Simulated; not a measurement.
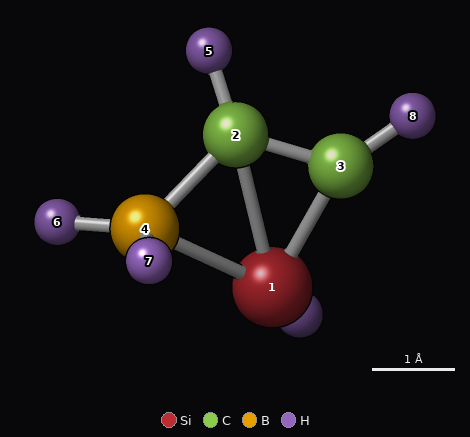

The structure (ball-and-stick view, seen at a tilt; atoms are numbered from 1 in the order of the input). Bond lengths as drawn: B–C 1.63 Å, B–H 1.20 Å, B–Si 2.01 Å, C–C 1.36 Å, C–H 1.08 to 1.09 Å, C–Si 1.79 to 2.06 Å and H–Si 1.50 Å.

# Run report: C2H5BSi, single-point calculation

- system: C2H5BSi
- method: RKS PBE-D4/def2-TZVPP

The geometry comes from this level: PBE0-D4/def2-TZVP.

**Input file**
```yaml
crystal:
  periodic: [false, false, false]
  atoms:
    - {symbol: Si, position_ang: [0.757520, -0.030108, 1.105596]}
    - {symbol: C, position_ang: [-0.392327, -0.322636, -0.577795]}
    - {symbol: C, position_ang: [0.465957, -1.283852, -0.140001]}
    - {symbol: B, position_ang: [-0.054153, 1.233136, -0.234465]}
    - {symbol: H, position_ang: [-1.347408, -0.572945, -1.047149]}
    - {symbol: H, position_ang: [-0.950969, 1.954224, 0.107055]}
    - {symbol: H, position_ang: [0.806207, 1.684232, -0.939725]}
    - {symbol: H, position_ang: [0.463022, -2.344404, -0.348945]}
    - {symbol: H, position_ang: [0.459626, -0.544882, 2.487850]}
basis:
  gaussian: {orbitals: def2-TZVPP}
hamiltonian: {xc: pbe, dispersion: d4}
```

Hardware: 2 threads of Arm Neoverse V1, 95 GiB of memory available, shared host.

Launched with:
```bash
dft run in.yaml --threads 2 --pin off --events-out ev --progress --plain --max-ram 4352MiB
```

**Log**
```
Functional definition: PBE
  name "PBE"
  cite "Perdew, Burke & Ernzerhof, Phys. Rev. Lett. 77, 3865 (1996) doi:10.1103/PhysRevLett.77.3865"
  parent pbe
  parameter kappa = 0.804
  parameter beta = 0.06672455060314922
  exchange = pbe_x(kappa = kappa, mu = beta*pi^2/3)
  correlation = pbe_c(beta = beta)
1112 factors; their error is unknown
mean field evaluation 1: about -10684.7191 eV, gradient 7.3e1 eV
mean field evaluation 2: about -10600.5091 eV, gradient 1.7e2 eV
mean field evaluation 4: about -10697.6522 eV, gradient 2.9e1 eV
mean field evaluation 8: about -10700.0673 eV, gradient 2.3e-1 eV
mean field evaluation 16: about -10700.0373 eV, gradient 3.1e-4 eV
mean field -10700.03730426 eV, -393.2191181857 hartree, gradient 4.3e-5 eV, S^2 0.000000; 0 other end points of the search recorded, 0 dependent functions left out
reference -10700.03734763 eV, -393.2191197795 hartree; 18, 18 occupied and 187, 187 virtual orbitals, 1112 factors
Total energy: -10700.21806605 eV, -393.2257610589 hartree
```

**Key numbers**

```tsv
quantity	value
outcome	converged
total energy	−10700.2181 eV
mean-field energy	−10700.0373 eV
dispersion energy	−0.1807 eV
SCF solution under orbital rotations	stable
wall time	3.5 s (CPU time 6.1 s)
peak memory	0.22 GiB
```
